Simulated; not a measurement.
# How Pt expands on heating

Pt in the cubic space group Fm3̄m, with a = 3.918 Å. Computed with PBEsol phonons from the program in the quasi-harmonic approximation.

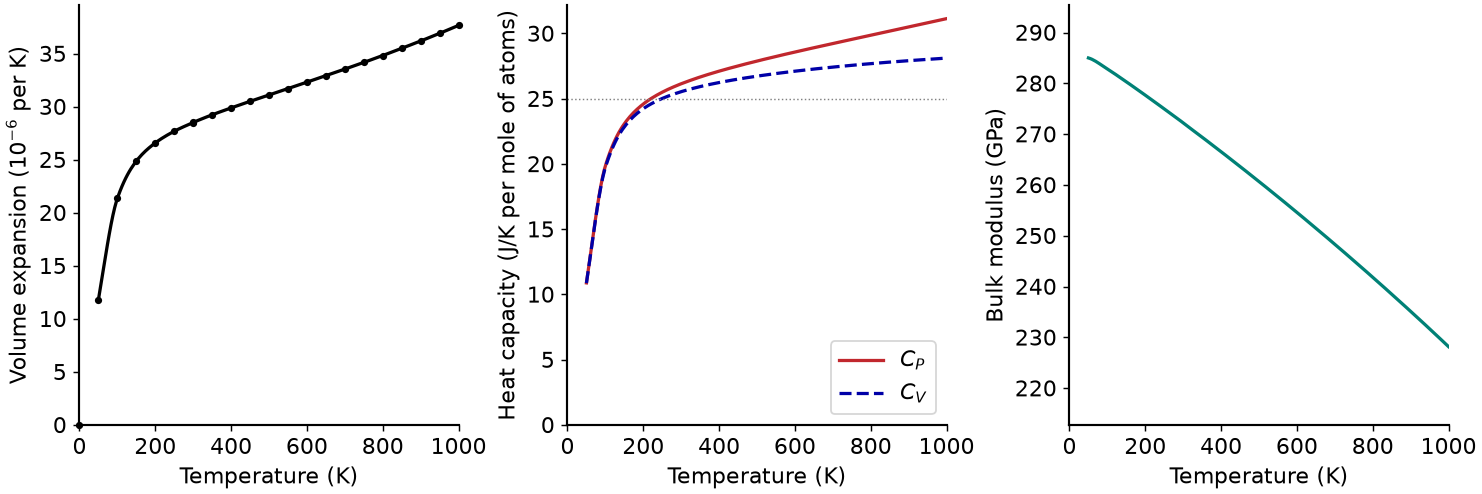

At 300 K the volume grows by 28.5 × 10⁻⁶ per kelvin, which is 9.5 × 10⁻⁶ for a length. At 1000 K the heat capacity at constant pressure exceeds that at constant volume by 3.0 J/K per mole of atoms. The bulk modulus falls from 286 GPa near 0 K to 228 GPa at 1000 K. These are quasi-harmonic values: phonons at several volumes, no other anharmonic effects.

The run (DFPT phonons and thermal expansion, PBEsol, Pt, 1 atom, k-mesh 20×20×20, cutoff 487.2 eV, q-mesh 4×4×4) took 8.4 min on 8 threads of Arm Neoverse V2, shared host.
